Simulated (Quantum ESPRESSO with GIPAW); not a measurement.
# Parts of the ¹⁹F shielding in MgF₂

MgF₂, monoclinic, space group C2/m (No. 12). Shieldings were computed by the GIPAW method with PBEsol in Quantum ESPRESSO, after the atoms had been relaxed in the given cell. The method adds up four parts: the currents of the core electrons, of the valence electrons as smooth waves, and two corrections for what these waves miss close to the nucleus, one diamagnetic and one paramagnetic.

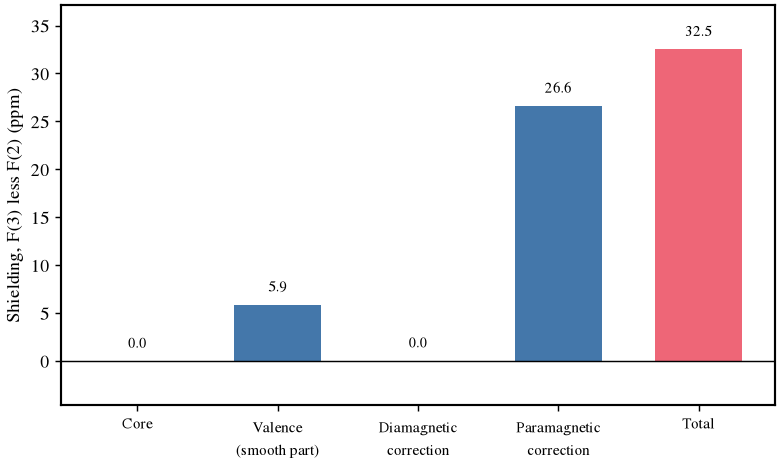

| site | neighbours | core | valence | diamagnetic corr. | paramagnetic corr. | shielding (ppm) |
| --- | --- | --- | --- | --- | --- | --- |
| F(2) | three Mg at 2.00 to 2.01 Å | 305.8 | 106.0 | 43.5 | −90.5 | 364.8 |
| F(1) | two Mg at 1.88 Å | 305.8 | 111.6 | 43.5 | −65.2 | 395.7 |
| F(3) | two Mg at 1.89 Å | 305.8 | 111.9 | 43.5 | −63.8 | 397.4 |

F(3) is shielded by 32.5 ppm more than F(2). Most of this, 26.6 ppm, comes from the paramagnetic correction. The core, though it shields strongly, is taken from the free atom and drops out of the difference. Paramagnetic currents need empty states that the field can mix in, so they answer to bonding far more than diamagnetic ones do. This is not the usual form of MgF₂, which has the space group P4₂/mnm.

Measured cost of this study's runs, whether or not they are used above (PBEsol, MgF2, 6 atoms, k-mesh 5×5×3, cutoff 65 Ry), all on 4 MPI ranks of Arm Neoverse V2, shared host:

| program | run | wall time |
| --- | --- | --- |
| Quantum ESPRESSO's pw.x | SCF | 27 s |
| Quantum ESPRESSO's gipaw.x | NMR shieldings | 11 min |

Each time is that of one step. Some steps read the files of earlier runs, which need not all be listed here.

[This study's Quantum ESPRESSO runs used a patched development version (8.0dev).]
